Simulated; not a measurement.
# Band extrema and thermoelectric coefficients of ZrO2

Wanted: the gap, valleys, effective masses and constant-relaxation-time transport of ZrO2.

Main program and level: unnamed code; DFT PBEsol, scalar-relativistic, plane waves, PAW; PAW set soft_1.

**1. The structure**

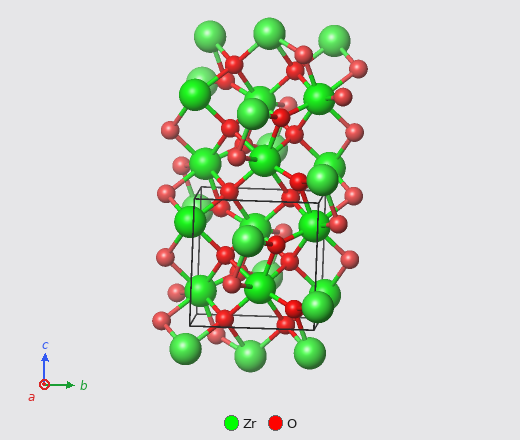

The starting structure, seen slightly off an axis (zirconium green, oxygen red). 1×1×2 cells are drawn. Some periodic images of atoms are drawn too.

**2. A first look on a coarse mesh**

A cheap first run: it tells metal from semiconductor and sets the mesh and the occupations of what follows.

File input.yaml:

```yaml
crystal:
  lattice:
    - [5.1487, 0.0, 0.0]
    - [0.0, 5.2023, 0.0]
    - [-0.8477618041, 0.0, 5.2551587544]
  atoms:
    - { symbol: Zr, position: [0.2762, 0.0397, 0.209] }
    - { symbol: Zr, position: [0.7238, 0.5397, 0.291] }
    - { symbol: Zr, position: [0.7238, 0.9603, 0.791] }
    - { symbol: Zr, position: [0.2762, 0.4603, 0.709] }
    - { symbol: O, position: [0.449, 0.7559, 0.4792] }
    - { symbol: O, position: [0.551, 0.2559, 0.0208] }
    - { symbol: O, position: [0.551, 0.2441, 0.5208] }
    - { symbol: O, position: [0.449, 0.7441, 0.9792] }
    - { symbol: O, position: [0.0694, 0.3315, 0.3463] }
    - { symbol: O, position: [0.9306, 0.8315, 0.1537] }
    - { symbol: O, position: [0.9306, 0.6685, 0.6537] }
    - { symbol: O, position: [0.0694, 0.1685, 0.8463] }
kpoints:
  mp_grid: { grid: [4, 4, 4] }
hamiltonian:
  xc: pbesol
  pseudopotentials: { kind: paw, paw: { folder: soft_1 }, xc_functional: pbe }
scf:
  occupations: { method: gaussian, width: 0.1 }
output:
  forces: true
  stress: true
  eigenvalues: true
basis:
  ecutwfc: 600.0
```

Run with:

```bash
$ dft run input.yaml --threads 4 --pin off --max-ram 10240MiB --backend cpu --events-out ev --progress --plain --runs-dir out
```

Numbers of over 12 decimals in the logs are rounded to 6 here.

Output:

```text
Engine: dft, x86_64-unknown-linux-gnu
Pseudopotentials: kind: paw
Pseudopotential: Zr, paw, valence charge 12, recommended cutoff 420 eV (normal), soft_1/Zr.paw
Pseudopotential: O, paw, valence charge 6, recommended cutoff 420 eV (normal), soft_1/O.paw
Functional definition: PBEsol
  exchange = pbesol_x
  correlation = pbesol_c
Crystal: 12 atoms, lattice volume = 140.760 Å³
Basis set: ecut = 600 eV, 4687 PW (Γ), exchange–correlation on 90×90×90 points (8 copies of the dense FFT grid, shifted against one another)
Bands: 60, of which v1, the nominal top of the filled ones, is band 48 counted from 1 (47 counted from 0)
Symmetry: 4 space group operations
Space group: P21/c (ITA 14), of the structure as read, at distance tolerance 5.2e-5 Å
k-points: 30 of 64
Non-local potential: Zr, projectors of the file, l = 0: 3, l = 1: 2, l = 2: 2, l = 3: 1
Non-local potential: O, projectors of the file, l = 0: 2, l = 1: 2, l = 2: 1
PAW form: soft (Blöchl's): semilocal exchange-correlation on the pseudo side does not see the compensation charge
PAW frozen core: Zr, regenerated for the run's functional, and the local potential with it (the file was generated under x = pbe(κ = 0.804, μ = 0.219515), c = pbe(β = 0.066725))
PAW frozen core: O, regenerated for the run's functional, and the local potential with it (the file was generated under x = pbe(κ = 0.804, μ = 0.219515), c = pbe(β = 0.066725))
PAW one-centre angular grid: Zr, 590 points (default); XC on 64 Gauss nodes
PAW one-centre angular grid: O, 110 points (default); XC on 64 Gauss nodes
Initial density: superposition of atomic densities (chi_scale 0.1, normalization cell, long waves kept (reshape's long-wave potential 0.02 eV rms))
Initial wavefunctions: pseudopotential atomic-orbital guess
Functional: x = pbesol(κ = 0.804, μ = 0.123457), c = pbesol(β = 0.046)
SCF iter   1: F=—  HF=-21023.617277 eV  |F-HF|=—  |Δ(HF+E_count)|=         —  Δρ=5.16e-2  dr2=3.37e0  ethr=3.10e-3  ⟨swp⟩=5.9  Hψ=6914  notcnv=0
preconditioner: auto → Resta (q_TF=auto, 2.560 Å⁻¹)  ε∞=4.1  [insulator: Δε(μ)=3.477 eV  Ē_g=16.718 eV  σ=0.100 eV  W_gap=1.00  n_scr=34 (ndim 8)  ℏωp=29.4 eV  f_vac=0.000  D(μ)=0.00/eV (n_scr^D=0)  ε∞_Penn≈4.1]
SCF iter   2: F=—  HF=-21023.350807 eV  |F-HF|=—  |Δ(HF+E_count)|=   2.66e-1  Δρ=3.04e-2  dr2=1.11e0  ethr=3.10e-3  ⟨swp⟩=2.0  Hψ=2257  notcnv=0  defer=173
SCF iter   3: F=—  HF=-21023.276859 eV  |F-HF|=—  |Δ(HF+E_count)|=   7.39e-2  Δρ=1.43e-2  dr2=2.97e-1  ethr=1.15e-3  ⟨swp⟩=2.5  Hψ=2550  notcnv=0  defer=173
SCF iter   4: F=—  HF=-21023.220319 eV  |F-HF|=—  |Δ(HF+E_count)|=   5.65e-2  Δρ=3.31e-3  dr2=1.45e-2  ethr=3.10e-4  ⟨swp⟩=2.0  Hψ=2987  notcnv=0  defer=178
SCF iter   5: F=—  HF=-21023.227982 eV  |F-HF|=—  |Δ(HF+E_count)|=   7.66e-3  Δρ=1.48e-3  dr2=2.58e-3  ethr=1.51e-5  ⟨swp⟩=2.0  Hψ=2372  notcnv=0  defer=88
automatic band count: iteration 5 solves 57 bands in place of 60: the levels show a gap, and the empty bands left out lie too high to hold charge; the band table lists the bands solved (type scf.n_extra_bands for more)
SCF iter   6: F=—  HF=-21023.228013 eV  |F-HF|=—  |Δ(HF+E_count)|=   3.03e-5  Δρ=6.62e-4  dr2=4.69e-4  ethr=2.68e-6  ⟨swp⟩=2.0  Hψ=2578  notcnv=0  defer=88
SCF iter   7: F=—  HF=-21023.228087 eV  |F-HF|=—  |Δ(HF+E_count)|=   7.49e-5  Δρ=1.62e-4  dr2=3.55e-5  ethr=4.88e-7  ⟨swp⟩=2.0  Hψ=2316  notcnv=0  defer=88
SCF iter   8: F=—  HF=-21023.227999 eV  |F-HF|=—  |Δ(HF+E_count)|=   8.82e-5  Δρ=3.19e-5  dr2=1.61e-6  ethr=3.70e-8  ⟨swp⟩=2.0  Hψ=2344  notcnv=0  defer=88
SCF iter   9: F=-21023.228001 eV  HF=-21023.228001 eV  |F-HF|=2.48e-8  |Δ(HF+E_count)|=   1.37e-6  Δρ=4.54e-6  dr2=3.31e-8  ethr=1.04e-10  ⟨swp⟩=11.1  Hψ=8913  notcnv=0
SCF 1 converged in 9 iterations: F = -21023.228001 eV  dr2 = 3.31e-8
  greatest PAW one-centre occupation: 0.996 electrons in one spin orbital (limit 2), on the Zr atom at site 2 (counted from 0), in its partial waves of l = 0
SCF converged after 9 iterations
Free energy (F): -21023.228001 eV
Harris-Foulkes:  -21023.228001 eV  (|F-HF|=2.48e-8)
Internal energy: -21023.228001 eV  (E = F + TS)
E sigma→0 (E₀):  -21023.228001 eV
Fermi energy:    12.138443 eV
--- Per-component energies (eV) ---
  E_band       = -376.945876
  E_kinetic    = 2615.263761
  E_local      = -4962.207054  (includes V_loc(G=0)·N_el)
  E_nonlocal   = 715.250085
  E_hartree    = 1721.312488
  E_xc         = -1186.515440
  E_vxc        = -1463.540790  (∫ρ·V_xc dr)
  E_paw        = -12892.088267  (= ΣΔE_a)
  E_vpaw       = -724.341570  (= ΣTr[D̂ρ^β])
  E_aug_tail   = 0.001531  (compensation charges beyond the density's cutoff)
  E_ewald      = -7035.190292
  E_core_change = 0.945187  (= ΣΔE_core)
  E_smearing   = -0.000000  (= −TS)
  E_closure    = -0.000000  (closes the sum)
  Σ components = -21023.228001   (vs F -21023.228001, Δ=0.00e0)
--- Forces (eV/Å), atoms counted from 1 ---
  atom   1  Zr     0.00371034     0.15043580     0.04283392
  atom   2  Zr    -0.00371034     0.15043580    -0.04283392
  atom   3  Zr    -0.00371034    -0.15043580    -0.04283392
  atom   4  Zr     0.00371034    -0.15043580     0.04283392
  atom   5  O      0.03763427     0.10083221    -0.02985127
  atom   6  O     -0.03763427     0.10083221     0.02985127
  atom   7  O     -0.03763427    -0.10083221     0.02985127
  atom   8  O      0.03763427    -0.10083221    -0.02985127
  atom   9  O     -0.03784775     0.00684961    -0.01861157
  atom  10  O      0.03784775     0.00684961     0.01861157
  atom  11  O      0.03784775    -0.00684961     0.01861157
  atom  12  O     -0.03784775    -0.00684961    -0.01861157
  max |Σ_I F_I| component: 1.39e-17 eV/Å
--- Stress (GPa, compression-positive) ---
       -1.934598       0.000000      -0.702362
        0.000000      -1.400383       0.000000
       -0.702362       0.000000      -2.053508
  P = ⅓ Tr σ = -1.7962 GPa (-17.962 kbar)
--- Band table (eV; the first three rows and the last of 30) ---
  k-point 0: bands = [... 44 lower, 9.7415, 9.8370, 10.1230, 10.3369, 14.3077, 14.6693, 14.9461, 15.2180, ... 5 higher]
  k-point 1: bands = [... 44 lower, 9.6957, 9.7705, 9.9515, 10.0981, 14.3829, 14.6952, 14.7104, 15.1341, ... 5 higher]
  k-point 2: bands = [... 44 lower, 9.5822, 9.5822, 9.8714, 9.8714, 14.5475, 14.5475, 14.8365, 14.8365, ... 5 higher]
  k-point 29: bands = [... 44 lower, 9.3264, 9.3264, 9.6368, 9.6368, 14.3738, 14.3738, 14.9099, 14.9099, ... 5 higher]
```

Wall time 6.4 s (4 threads of Intel Xeon Platinum 8488C (Sapphire Rapids), shared host); peak memory 0.84 GiB.

In the SCF lines HF is the Harris–Foulkes energy and dr2 the Hartree energy of the density residual, in eV; the loop may stop once dr2 is under the threshold and the program's other checks hold. Hψ counts applications of the Hamiltonian.

A gap read on the k-mesh alone can miss the band edges.

Numbers from this step:

```
free energy                         : -21023.2280 eV
pressure                            : -1.796 GPa
energy per atom                     : -1751.9357 eV
volume per atom                     : 11.73 Å³/atom
VBM k                               : 0, 0, 0
CBM k                               : -0.5, 0, 0
gap on the ground-state mesh        : 3.603 eV
direct gap on the ground-state mesh : 3.678 eV
```

Force by atom:

```csv
atom,x (eV/Å),y (eV/Å),z (eV/Å),size
Zr1,0.004,0.150,0.043,0.156
Zr2,-0.004,0.150,-0.043,0.156
Zr3,-0.004,-0.150,-0.043,0.156
Zr4,0.004,-0.150,0.043,0.156
O5,0.038,0.101,-0.030,0.112
O6,-0.038,0.101,0.030,0.112
O7,-0.038,-0.101,0.030,0.112
O8,0.038,-0.101,-0.030,0.112
O9,-0.038,0.007,-0.019,0.043
O10,0.038,0.007,0.019,0.043
O11,0.038,-0.007,0.019,0.043
O12,-0.038,-0.007,-0.019,0.043
```

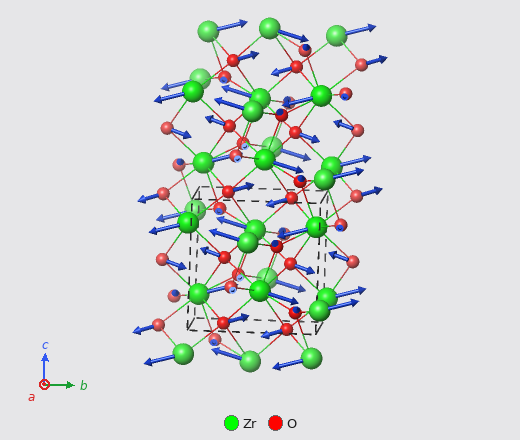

Force as arrows, the longest 0.156 eV/Å. 1×1×2 cells are drawn. Some periodic images of atoms are drawn too.

The cell starts stretched (-1.8 GPa), and the mesh shows a gap of 3.60 eV.

**3. Relaxing the structure**

Band edges move by tens of meV for each per cent of volume, so cell and ions are relaxed before anything is read from the bands.

input.yaml: that of step 2 with these lines changed.

```diff
@@ -24,3 +24,3 @@
 scf:
-  occupations: { method: gaussian, width: 0.1 }
+  occupations: { method: gaussian, width: 0.02 }
 output:
@@ -31 +31,6 @@
   ecutwfc: 600.0
+relax:
+  adjacent_minimum: "off"
+  f_tol: 0.005
+  max_steps: 80
+  cell: { stress_tol: 0.05 }
```

Output:

```text
[...]
Crystal: 12 atoms, lattice volume = 140.760 Å³
Basis set: ecut = 600 eV, 4687 PW (Γ), exchange–correlation on 90×90×90 points (8 copies of the dense FFT grid, shifted against one another)
Bands: 60, of which v1, the nominal top of the filled ones, is band 48 counted from 1 (47 counted from 0)
Symmetry: 4 space group operations
[...]
k-points: 30 of 64
[...]
SCF iter   1: F=—  HF=-21023.617182 eV  |F-HF|=—  |Δ(HF+E_count)|=         —  Δρ=5.16e-2  dr2=3.37e0  ethr=3.10e-3  ⟨swp⟩=6.0  Hψ=6763  notcnv=0  defer=3
[...]
SCF iter   9: F=-21023.228001 eV  HF=-21023.228001 eV  |F-HF|=2.58e-8  |Δ(HF+E_count)|=   1.38e-6  Δρ=4.59e-6  dr2=3.40e-8  ethr=1.04e-10  ⟨swp⟩=12.7  Hψ=9661  notcnv=0
SCF 1 converged in 9 iterations: F = -21023.228001 eV  dr2 = 3.40e-8
[...]
relax step   1: F+E_penalty+E_count = -21023.22800065 eV  Δ(F+E_penalty+E_count) = +0.000e0 eV  max|allowed force component| = 1.504e-1 eV/Å  Δτ_max = 0.0000 Å  P = -1.796 GPa  Ω = 140.760 Å³  (9 SCF iters, dr2 threshold 1.00e-7 eV, accepted)
Crystal: 12 atoms, lattice volume = 139.343 Å³
Basis set: ecut = 600 eV, 4651 PW (Γ), exchange–correlation on 90×90×90 points (8 copies of the dense FFT grid, shifted against one another)
[...]
iter 1 solved again at ethr=4.41e-6 eV; its pass at ethr=3.10e-3 eV (dr2=4.23e-3 eV) is discarded
[...]
SCF iter   6: F=-21023.241828 eV  HF=-21023.241829 eV  |F-HF|=6.31e-7  |Δ(HF+E_count)|=   6.45e-7  Δρ=2.74e-5  dr2=9.02e-7  ethr=1.25e-9  ⟨swp⟩=8.4  Hψ=8060  notcnv=0
SCF 2 converged in 6 iterations: F = -21023.241828 eV  dr2 = 9.02e-7
relax step   2: F+E_penalty+E_count = -21023.24182842 eV  Δ(F+E_penalty+E_count) = -1.383e-2 eV  max|allowed force component| = 8.387e-2 eV/Å  Δτ_max = 0.0135 Å  P = +0.361 GPa  Ω = 139.343 Å³  energy of the carried Pulay correction = +1.173e-4 eV  (6 SCF iters, dr2 threshold 1.20e-6 eV, accepted)
Crystal: 12 atoms, lattice volume = 139.471 Å³
Basis set: ecut = 600 eV, 4647 PW (Γ), exchange–correlation on 90×90×90 points (8 copies of the dense FFT grid, shifted against one another)
[...]
SCF iter   4: F=-21023.245073 eV  HF=-21023.245073 eV  |F-HF|=7.83e-8  |Δ(HF+E_count)|=   5.69e-6  Δρ=2.55e-5  dr2=5.85e-7  ethr=1.25e-9  ⟨swp⟩=7.7  Hψ=9811  notcnv=0
SCF 3 converged in 4 iterations: F = -21023.245073 eV  dr2 = 5.85e-7
relax step   3: F+E_penalty+E_count = -21023.24507324 eV  Δ(F+E_penalty+E_count) = -3.245e-3 eV  max|allowed force component| = 4.929e-2 eV/Å  Δτ_max = 0.0048 Å  P = +0.287 GPa  Ω = 139.471 Å³  energy of the carried Pulay correction = +1.067e-4 eV  (4 SCF iters, dr2 threshold 1.20e-6 eV, accepted)
[...]
relax step   4: F+E_penalty+E_count = -21023.24671173 eV  Δ(F+E_penalty+E_count) = -1.638e-3 eV  max|allowed force component| = 1.331e-2 eV/Å  Δτ_max = 0.0047 Å  P = +0.005 GPa  Ω = 139.666 Å³  energy of the carried Pulay correction = +9.053e-5 eV  (5 SCF iters, dr2 threshold 4.87e-7 eV, accepted)
[...]
relax step   5: F+E_penalty+E_count = -21023.24697164 eV  Δ(F+E_penalty+E_count) = -2.599e-4 eV  max|allowed force component| = 5.719e-3 eV/Å  Δτ_max = 0.0070 Å  P = -0.016 GPa  Ω = 139.638 Å³  energy of the carried Pulay correction = +9.282e-5 eV  (7 SCF iters, dr2 threshold 2.28e-8 eV, accepted)
[...]
relax step   6: F+E_penalty+E_count = -21023.24707812 eV  Δ(F+E_penalty+E_count) = -1.065e-4 eV  max|allowed force component| = 5.352e-3 eV/Å  Δτ_max = 0.0070 Å  P = -0.038 GPa  Ω = 139.609 Å³  energy of the carried Pulay correction = +9.526e-5 eV  (6 SCF iters, dr2 threshold 2.04e-9 eV, accepted)
[...]
relax step   7: F+E_penalty+E_count = -21023.24713750 eV  Δ(F+E_penalty+E_count) = -5.938e-5 eV  max|allowed force component| = 3.308e-3 eV/Å  Δτ_max = 0.0081 Å  P = +0.001 GPa  Ω = 139.530 Å³  energy of the carried Pulay correction = +1.018e-4 eV  (7 SCF iters, dr2 threshold 1.00e-8 eV, accepted)
[...]
SCF iter   4: F=-21023.247033 eV  HF=-21023.247033 eV  |F-HF|=1.46e-11  |Δ(HF+E_count)|=  1.96e-10  Δρ=2.96e-7  dr2=1.02e-10  ethr=1.00e-12  ⟨swp⟩=4.2  Hψ=7674  notcnv=0
SCF 8 converged in 4 iterations: F = -21023.247033 eV  dr2 = 1.02e-10
relax step   8: F+E_penalty+E_count = -21023.24703317 eV  Δ(F+E_penalty+E_count) = +1.043e-4 eV  max|allowed force component| = 3.302e-3 eV/Å  Δτ_max = 0.0000 Å  P = +0.001 GPa  Ω = 139.530 Å³  stress off target by 4.75e-2 GPa  SCF on the basis re-selected at this cell (its energy is not comparable with the rows above)  (4 SCF iters)
basis re-selected at this cell: Δ(F+E_penalty+E_count) = +1.043e-4 eV, ΔP = -0.000 GPa vs the last step (what re-selecting the basis moved, of the pressure what is left beyond the Pulay correction that the steps carried, after the strain that the cell walked since its last selection, with what the two solves' SCF thresholds leave and, on support functions, any second-order correction that the steps lacked; it is no m [...]
SCF converged after 4 iterations
Free energy (F): -21023.247033 eV
[...]
Internal energy: -21023.247033 eV  (E = F + TS)
E sigma→0 (E₀):  -21023.247033 eV
Fermi energy:    12.242570 eV
[...]
--- Forces (eV/Å), atoms counted from 1 ---
  atom   1  Zr     0.00330222    -0.00077990     0.00122280
  atom   2  Zr    -0.00330222    -0.00077990    -0.00122280
  atom   3  Zr    -0.00330222     0.00077990    -0.00122280
  atom   4  Zr     0.00330222     0.00077990     0.00122280
  atom   5  O     -0.00191987     0.00210893    -0.00252614
  atom   6  O      0.00191987     0.00210893     0.00252614
  atom   7  O      0.00191987    -0.00210893     0.00252614
  atom   8  O     -0.00191987    -0.00210893    -0.00252614
  atom   9  O     -0.00079489     0.00051105    -0.00114898
  atom  10  O      0.00079489     0.00051105     0.00114898
  atom  11  O      0.00079489    -0.00051105     0.00114898
  atom  12  O     -0.00079489    -0.00051105    -0.00114898
  max |Σ_I F_I| component: 1.73e-18 eV/Å
--- Stress (GPa, compression-positive) ---
        0.023479       0.000000       0.005370
        0.000000      -0.047486       0.000000
        0.005370       0.000000       0.027031
  P = ⅓ Tr σ = 0.0010 GPa (0.010 kbar)
--- Band table (eV; the first three rows and the last of 30) ---
  k-point 0: bands = [... 44 lower, 9.7966, 9.9465, 10.2689, 10.4444, 14.4383, 14.8388, 15.1310, 15.4012, ... 8 higher]
  k-point 1: bands = [... 44 lower, 9.7977, 9.8809, 10.1017, 10.2212, 14.5206, 14.8609, 14.8699, 15.2717, ... 8 higher]
  k-point 2: bands = [... 44 lower, 9.6869, 9.6869, 9.9913, 9.9913, 14.6817, 14.6817, 14.9913, 14.9913, ... 8 higher]
  k-point 29: bands = [... 44 lower, 9.4109, 9.4109, 9.7777, 9.7777, 14.5355, 14.5355, 15.0947, 15.0947, ... 8 higher]
--- Relaxed structure (7 steps of the walk, 7 accepted, 1 SCFs on fresh bases) ---
  F+E_penalty+E_count = -21023.24703317 eV   max|allowed force component| = 3.302e-3 eV/Å   (the final SCF, on the basis selected at the relaxed cell)
  cell:  # Å, volume = 139.5302 Å³
    - [5.127597, 0, -0.019351]
    - [0, 5.212361, 0]
    - [-0.864038, 0, 5.223855]
  atoms:
    - { symbol: Zr, position: [0.277144, 0.043262, 0.209464] }
    - { symbol: Zr, position: [0.722856, 0.543262, 0.290536] }
    - { symbol: Zr, position: [0.722856, 0.956738, 0.790536] }
    - { symbol: Zr, position: [0.277144, 0.456738, 0.709464] }
    - { symbol: O, position: [0.448699, 0.757710, 0.479618] }
    - { symbol: O, position: [0.551301, 0.257710, 0.020382] }
    - { symbol: O, position: [0.551301, 0.242290, 0.520382] }
    - { symbol: O, position: [0.448699, 0.742290, 0.979618] }
    - { symbol: O, position: [0.070004, 0.336532, 0.341285] }
    - { symbol: O, position: [0.929996, 0.836532, 0.158715] }
    - { symbol: O, position: [0.929996, 0.663468, 0.658715] }
    - { symbol: O, position: [0.070004, 0.163468, 0.841285] }
```

It took 49 s on 4 threads; peak memory 0.88 GiB.

Step by step:

```csv
step,energy less that of the first step (eV),largest force component (eV/Å),pressure (GPa),volume (Å³)
1,0.0000,0.1504,-1.80,140.76
2,-0.0138,0.0839,0.36,139.34
3,-0.0171,0.0493,0.29,139.47
4,-0.0187,0.0133,0.01,139.67
5,-0.0190,0.0057,-0.02,139.64
6,-0.0191,0.0054,-0.04,139.61
7,-0.0191,0.0033,0.00,139.53
8*,-0.0190,0.0033,0.00,139.53
```

Relaxation steps marked * repeat the geometry before them on a plane-wave basis chosen anew for their cell, so energy and pressure can jump there.

Forces are held to the 4 operations that the run works with; a distortion that breaks them can't arise in this run.

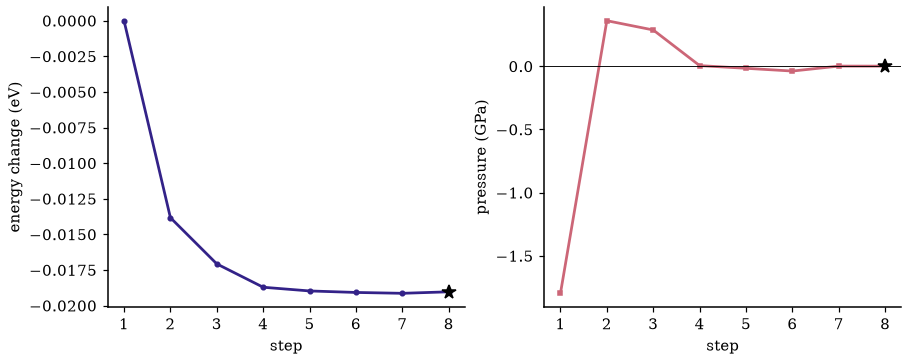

Energy and pressure along the relaxation. Stars mark steps on a basis chosen anew.

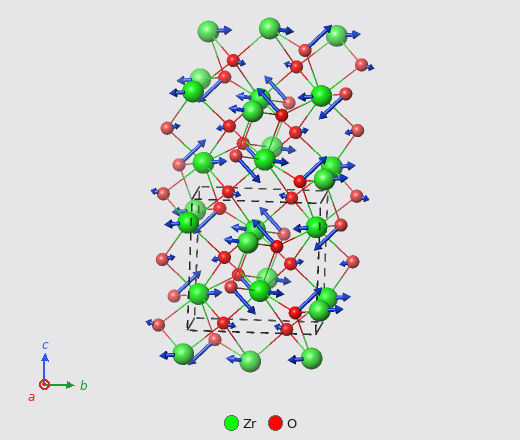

Displacements in the relaxation, exaggerated, measured against the changing cell; the longest in the cell stands for 0.04 Å. 1×1×2 cells are drawn. Some periodic images of atoms are drawn too.

```csv
cell as run,before,after,change
a (Å),5.149,5.128,-0.4 %
b (Å),5.202,5.212,+0.2 %
c (Å),5.323,5.295,-0.5 %
β (°),99.16,99.61,+0.4 %
volume (Å³/atom),11.73,11.63,-0.9 %
```

The atoms that moved most (Å, as changes of fractional coordinates times the final cell):

```csv
atom,dx,dy,dz,length
O12,0.007,-0.026,-0.026,0.038
O9,0.007,0.026,-0.026,0.038
O10,-0.007,0.026,0.026,0.038
O11,-0.007,-0.026,0.026,0.038
Zr2,-0.004,0.019,-0.002,0.019
Zr4,0.004,-0.019,0.002,0.019
Zr3,-0.004,-0.019,-0.002,0.019
Zr1,0.004,0.019,0.002,0.019
```

This step gave:

```yaml
free_energy: -21023.2470 eV
pressure: 0.001008 GPa
energy_per_atom: -1751.9373 eV
volume_per_atom: 11.63 Å³/atom
gap_on_the_ground_state_mesh: 3.596 eV
```

The relaxation ends with a largest force component of 0.0033 eV/Å and a pressure of 0.00 GPa.

(Part 1 of 3 ends here.)

[Launcher and loader lines and one remark on files are left out of these logs.]

[Logs are printed without paths, hosts, clocks, repeated set-up lines and the standing remarks that a program may print on its own settings, such as how far it seeks lower states.]

[Hosts, paths, dates, database ids (printed as entryN), source tags and the programs' standing remarks are cut or masked in the printed files.]
